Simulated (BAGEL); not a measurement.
# HF/6-31G(d) (density fitting with qzvpp-jkfit, spherical functions) run of C3H6 (SMILES C=CC)

What is the vertical singlet–triplet gap of C3H6 at HF/6-31G* (density fitting with qzvpp-jkfit, spherical functions)? 

The calculation is run with BAGEL 1.2.2.

**The experiment to reproduce.**

From NIST CCCBDB, for the gas: dipole moment 0.36 D.

How close the calculation comes is told below.

**1. The structure to begin with**

C3H6: 9 atoms, total charge 0, spin state singlet. SMILES: `C=CC`. The shape is that of a PBE0-D4/def2-TZVP optimisation.

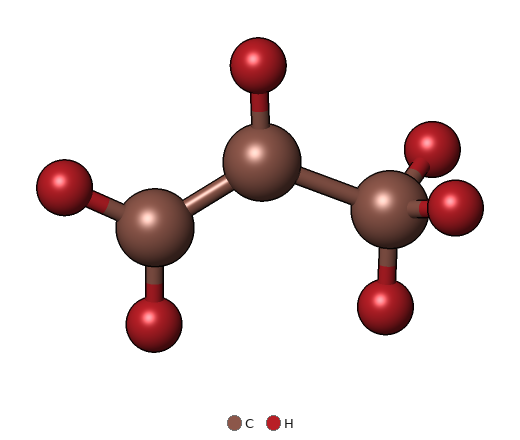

Viewed from a chosen angle; carbon brown, hydrogen red.

**2. The energy at HF/6-31G(d) (density fitting with qzvpp-jkfit, spherical functions)**

calc.json reads:

```json
{ "bagel" : [

{
  "title" : "molecule",
  "basis" : "6-31gs.json",
  "df_basis" : "qzvpp-jkfit",
  "angstrom" : "true",
  "geometry" : [
    { "atom" : "C", "xyz" : [   -1.129400,    0.554100,   -0.580200 ] },
    { "atom" : "C", "xyz" : [    0.157600,    0.266300,   -0.447400 ] },
    { "atom" : "C", "xyz" : [    0.744900,   -0.543600,    0.656400 ] },
    { "atom" : "H", "xyz" : [   -1.864800,    0.202700,    0.137400 ] },
    { "atom" : "H", "xyz" : [   -1.495500,    1.149800,   -1.408200 ] },
    { "atom" : "H", "xyz" : [    0.857000,    0.641500,   -1.192300 ] },
    { "atom" : "H", "xyz" : [    1.261600,   -1.425300,    0.264300 ] },
    { "atom" : "H", "xyz" : [    1.490400,    0.033400,    1.212800 ] },
    { "atom" : "H", "xyz" : [   -0.021900,   -0.879100,    1.357300 ] }
  ]
},
{
  "title" : "hf"
},
{
  "title" : "print",
  "file" : "orbitals.molden",
  "orbitals" : "true"
}

]}
```

The basis set 6-31G* is read from a file made from the Basis Set Exchange's data (not shown).

Launch:

```
$ BAGEL_NUM_THREADS=1 BAGEL calc.json > calc.out
```

What it wrote:

```text
* using 1 threads per process

  ===============================================================
  ===============================================================

  *** Geometry ***

  { "atom" : "C", "xyz" : [     -2.134257,      1.047097,     -1.096419 ] },
  { "atom" : "C", "xyz" : [      0.297821,      0.503234,     -0.845463 ] },
  { "atom" : "C", "xyz" : [      1.407657,     -1.027255,      1.240416 ] },
  { "atom" : "H", "xyz" : [     -3.523961,      0.383047,      0.259648 ] },
  { "atom" : "H", "xyz" : [     -2.826085,      2.172807,     -2.661112 ] },
  { "atom" : "H", "xyz" : [      1.619495,      1.212259,     -2.253120 ] },
  { "atom" : "H", "xyz" : [      2.384078,     -2.693427,      0.499455 ] },
  { "atom" : "H", "xyz" : [      2.816448,      0.063117,      2.291860 ] },
  { "atom" : "H", "xyz" : [     -0.041385,     -1.661258,      2.564925 ] },

  Number of auxiliary basis functions:      333

  Since a DF basis is specified, we compute 2- and 3-index integrals:
    o Being stored without compression. Storage requirement is 0.008 GB

  Number of basis functions:       54
  Number of electrons      :       24

    * METHOD: MOLECULE                             0.09

  *** RHF ***

  === Nuclear Repulsion ===
    70.9981208614

      * DIIS with orbital gradients will be used.

  === RHF iteration (6-31gs.json) ===
      0       -116.98400139          0.01922697           0.01
      1       -117.06133599          0.00602016           0.01
      2       -117.06964471          0.00182753           0.01
      3       -117.07043680          0.00017484           0.01
      4       -117.07044756          0.00009512           0.01
      5       -117.07044990          0.00001680           0.01
      6       -117.07045008          0.00000668           0.02
      7       -117.07045010          0.00000210           0.02
      8       -117.07045011          0.00000062           0.01
      9       -117.07045011          0.00000016           0.02
     10       -117.07045011          0.00000004           0.01
     11       -117.07045011          0.00000002           0.02
     12       -117.07045011          0.00000000           0.01
    * SCF iteration converged.

    * Permanent dipole moment:
           (   -0.110495,     0.040888,    -0.036306) a.u.

    * METHOD: HF                                   0.25

    * METHOD: PRINT                                0.01

  ===============================================================
```

Wall time 0.48 s (1 thread of Arm Neoverse V1, shared host).

**3. The triplet at the same level**

calc.json reads:

```json
{ "bagel": [

{
  "title": "molecule",
  "basis": "6-31gs.json",
  "df_basis": "qzvpp-jkfit",
  "angstrom": "true",
  "geometry": [
    { "atom": "C", "xyz": [   -1.129400,    0.554100,   -0.580200 ] },
    { "atom": "C", "xyz": [    0.157600,    0.266300,   -0.447400 ] },
    { "atom": "C", "xyz": [    0.744900,   -0.543600,    0.656400 ] },
    { "atom": "H", "xyz": [   -1.864800,    0.202700,    0.137400 ] },
    { "atom": "H", "xyz": [   -1.495500,    1.149800,   -1.408200 ] },
    { "atom": "H", "xyz": [    0.857000,    0.641500,   -1.192300 ] },
    { "atom": "H", "xyz": [    1.261600,   -1.425300,    0.264300 ] },
    { "atom": "H", "xyz": [    1.490400,    0.033400,    1.212800 ] },
    { "atom": "H", "xyz": [   -0.021900,   -0.879100,    1.357300 ] }
  ]
},
{
  "title": "uhf",
  "nopen": 2
},
{
  "title": "print",
  "file": "orbitals.molden",
  "orbitals": "true"
}

]}
```

The basis set 6-31G* is read from a file made from the Basis Set Exchange's data (not shown).

Launch:

```
$ BAGEL_NUM_THREADS=1 BAGEL calc.json > calc.out
```

What it wrote:

```text
* using 1 threads per process

  ===============================================================
  ===============================================================

  *** Geometry ***

  { "atom" : "C", "xyz" : [     -2.134257,      1.047097,     -1.096419 ] },
  { "atom" : "C", "xyz" : [      0.297821,      0.503234,     -0.845463 ] },
  { "atom" : "C", "xyz" : [      1.407657,     -1.027255,      1.240416 ] },
  { "atom" : "H", "xyz" : [     -3.523961,      0.383047,      0.259648 ] },
  { "atom" : "H", "xyz" : [     -2.826085,      2.172807,     -2.661112 ] },
  { "atom" : "H", "xyz" : [      1.619495,      1.212259,     -2.253120 ] },
  { "atom" : "H", "xyz" : [      2.384078,     -2.693427,      0.499455 ] },
  { "atom" : "H", "xyz" : [      2.816448,      0.063117,      2.291860 ] },
  { "atom" : "H", "xyz" : [     -0.041385,     -1.661258,      2.564925 ] },

  Number of auxiliary basis functions:      333

  Since a DF basis is specified, we compute 2- and 3-index integrals:
    o Being stored without compression. Storage requirement is 0.008 GB

  Number of basis functions:       54
  Number of electrons      :       24

    * METHOD: MOLECULE                             0.09

  *** Open-shell HF ***

  === Nuclear Repulsion ===
    70.9981208614

      * DIIS with orbital gradients will be used.

  === UHF iteration (6-31gs.json) ===
      0       -116.83226804          0.03733545           0.03
      1       -116.92517680          0.01210607           0.03
      2       -116.93782713          0.00501807           0.03
      3       -116.93990900          0.00149507           0.03
      4       -116.94054299          0.00028437           0.03
      5       -116.94061557          0.00005234           0.03
      6       -116.94062489          0.00001517           0.03
      7       -116.94062868          0.00000773           0.03
      8       -116.94063042          0.00000286           0.03
      9       -116.94063069          0.00000109           0.03
     10       -116.94063072          0.00000027           0.03
     11       -116.94063072          0.00000012           0.03
     12       -116.94063072          0.00000008           0.03
     13       -116.94063072          0.00000004           0.03
     14       -116.94063072          0.00000001           0.03
     15       -116.94063072          0.00000001           0.03
    * SCF iteration converged.

    * S^2 (UHF) is 2.0213

    * Permanent dipole moment:
           (   -0.039303,     0.010856,    -0.007284) a.u.

    * METHOD: UHF                                  0.54

    * METHOD: PRINT                                0.01

  ===============================================================
```

Run time: 0.76 s. Hardware: 1 thread of Arm Neoverse V1, shared host.

**4. Outcome**

At HF/6-31G* (density fitting with qzvpp-jkfit, spherical functions):

| quantity | value |
| --- | --- |
| singlet: total energy | -117.07045 Eh |
| singlet: dipole moment | 0.31 D |
| singlet: HOMO energy | -9.66 eV |
| singlet: LUMO energy | 5.19 eV |
| singlet: HOMO–LUMO gap | 14.85 eV |
| triplet: total energy | -116.94063 Eh |
| triplet: dipole moment | 0.11 D |
| triplet: ⟨S²⟩ | 2.021 |
| vertical energy of the triplet above the singlet | 3.533 eV |

In words: At this shape the triplet lies 3.53 eV (341 kJ/mol) above the singlet. At HF/6-31G*: Experiment gives 0.36 D for the dipole moment (NIST CCCBDB), so the computed value is 0.05 D (13 %) too low.
